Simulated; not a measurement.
# Neighbours in Ag, shell by shell

Ag (space group Fm3̄m, No. 225), with a = 4.105 Å. This is the relaxed structure, by r²SCAN.

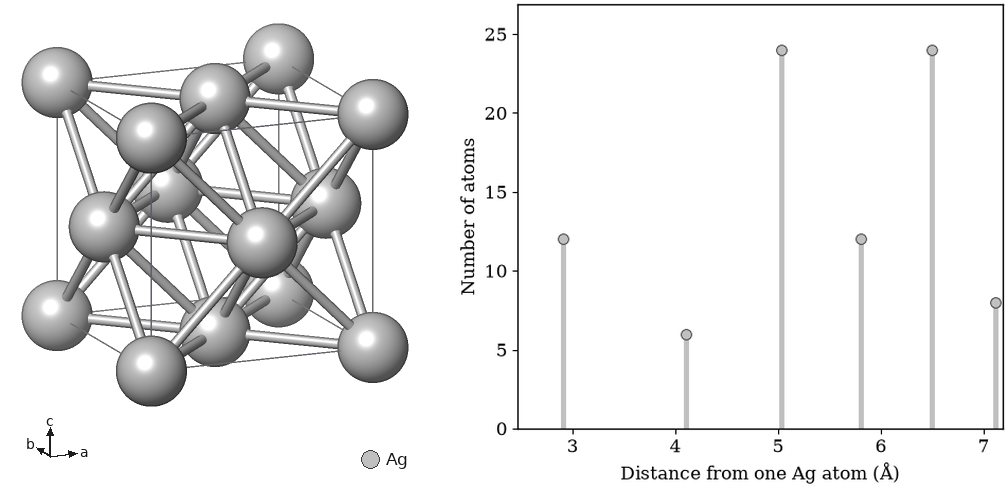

Counting outward from one Ag, the atoms come in shells: 12 Ag at 2.90 Å, 6 Ag at 4.11 Å, 24 Ag at 5.03 Å and 12 Ag at 5.81 Å. Twelve nearest neighbours, six at √2 and 24 at √3 times their distance mark a face-centred cubic lattice. A pair distribution function has its peaks at these distances, each broadened by the atoms' motion.

| distance (Å) | element | atoms |
| --- | --- | --- |
| 2.903 | Ag | 12 |
| 4.105 | Ag | 6 |
| 5.028 | Ag | 24 |
| 5.806 | Ag | 12 |
| 6.491 | Ag | 24 |
| 7.111 | Ag | 8 |

Cost of the run (cell relaxation, r2SCAN, Ag, 1 atom, k-mesh 16×16×16, cutoff 500 eV): 4.9 s of wall time on 4 threads of Arm Neoverse V1, shared host.
